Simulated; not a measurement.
# N on the O site in CaV₂O₆: how the atoms around it move

N on the O site in CaV₂O₆, a crystal with space group C2/m: neutral, in a supercell of 36 atoms whose total spin moment was set to 1 μB. The atoms were relaxed with LDA.

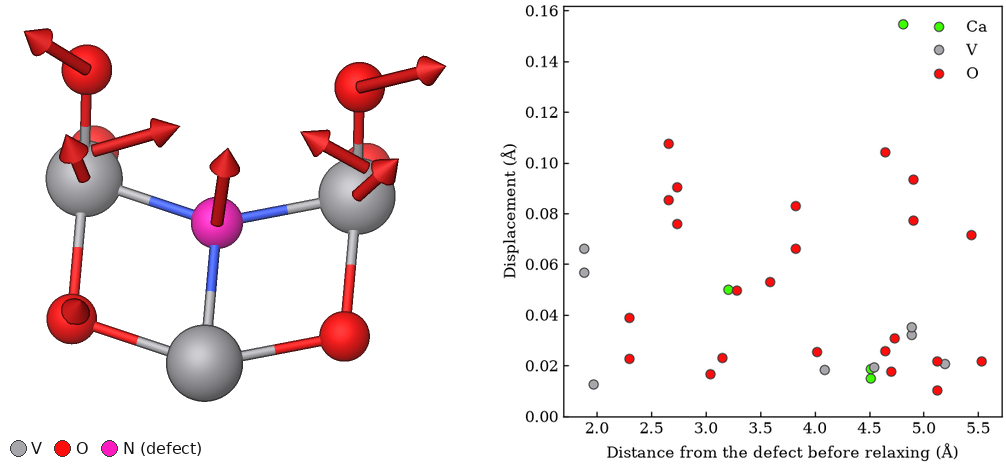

Left: the surroundings of the defect before relaxing, with arrows 14 times as long as the displacements. Right: how far each other atom moves.

The nearest neighbours of the N atom are three V. Their distance from it grows from 1.91 to 1.94 Å on average. Most of their motion is sideways. The largest displacement of another atom is 0.15 Å; beyond 3.6 Å, half the shortest distance between a defect and its periodic image, no atom moves by more than 0.16 Å.

Measured cost: 3.3 min on 2 threads of Arm Neoverse V2, shared host (relaxation of atoms, LDA, spin-polarised, Ca4V8NO23, 36 atoms, k-mesh 1×1×1, cutoff 420 eV).
